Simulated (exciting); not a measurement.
# X-ray absorption near the Mg K edge of MgS, electron and core hole interacting

MgS in the cubic space group F4̄3m, a = 5.666 Å. The absorbing Mg atom has four S at 2.45 Å as nearest neighbours. The all-electron program exciting solved the Bethe–Salpeter equation for the Mg K edge on LDA bands, with 18 empty bands on 5 × 5 × 5 k-points and a Lorentzian half width of 0.45 eV. One curve leaves out the interaction between the excited electron and the core hole.

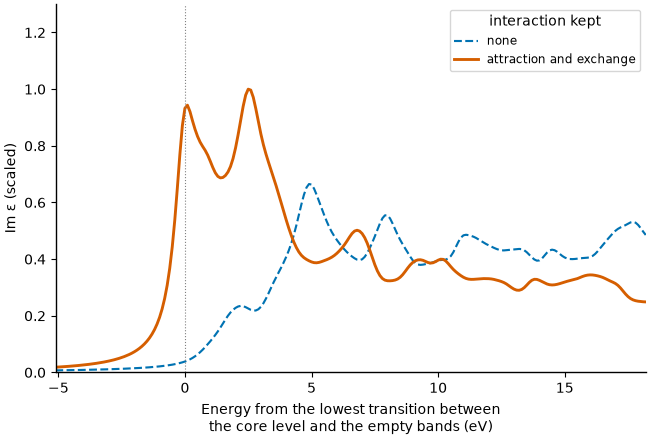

In the range drawn the curve without any interaction is highest at 4.9 eV, the one with the full interaction at 0.1 and 2.5 eV. Of the absorption drawn, the part below 3 eV rises from 7 to 36 %: the attraction between the electron and the hole moves weight down. The first bright line lies within 0.1 eV of the plot's zero. On 125 k-points such energies aren't converged. Leaving out the exchange part of the interaction changes the curve by at most 1 % of its height. Fine structure above the first lines is partly a ripple of the mesh. Absolute edge energies aren't given, since Kohn–Sham levels miss them by far. This is not the usual form of MgS, which has the space group Fm3̄m.

Unless a measurement is named, the values are calculated.

Measured cost of this study's runs, whether or not they are used above (exciting, LDA, LAPW, MgS, 2 atoms), on shared hosts:

| run | k-mesh | empty bands | hardware | runs | wall time |
| --- | --- | --- | --- | --- | --- |
| SCF | 4×4×4 | – | 2 MPI ranks of Arm Neoverse V2 | 2 | 9 s each |
| core-level BSE | 5×5×5 | 18 | 2 MPI ranks of Arm Neoverse V2 | 1 | 23 min |
| independent-particle core spectrum, from stored matrix elements | 5×5×5 | 18 | 2 threads of Arm Neoverse V2 | 1 | 1.5 s |
| core-level BSE without exchange, from stored matrix elements | 5×5×5 | 18 | 2 threads of Arm Neoverse V2 | 1 | 69 s |

Each time is that of one step. Some steps read the files of earlier runs, which need not all be listed here.
